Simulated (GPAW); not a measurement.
# Electron bands of ZnAu

ZnAu, cubic, space group Pm3̄m (No. 221), a = 3.147 Å. These bands were taken from a PBEsol calculation by GPAW (a plane-wave cutoff of 420 eV and 12 × 12 × 12 k-points). Zero is the Fermi level.

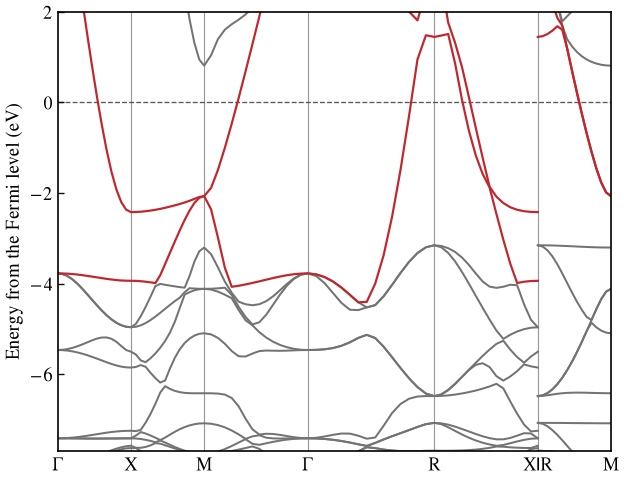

Two bands cross the Fermi level on these lines, so there is no gap. The lowest of them runs from −4.41 eV between Γ and R (about 40 % of the way from Γ) to 1.68 eV between R and M (about 27 % of the way from R). Another, higher up, runs from −2.42 eV at X to 4.99 eV at Γ. No spin–orbit coupling is included, which for Au changes the bands noticeably.

Run time: 19 s on 4 MPI ranks of Arm Neoverse V1, shared host (GPAW, SCF and bands, PBEsol, ZnAu, 2 atoms, k-mesh 12×12×12, cutoff 420 eV, dense mesh 18×18×18).
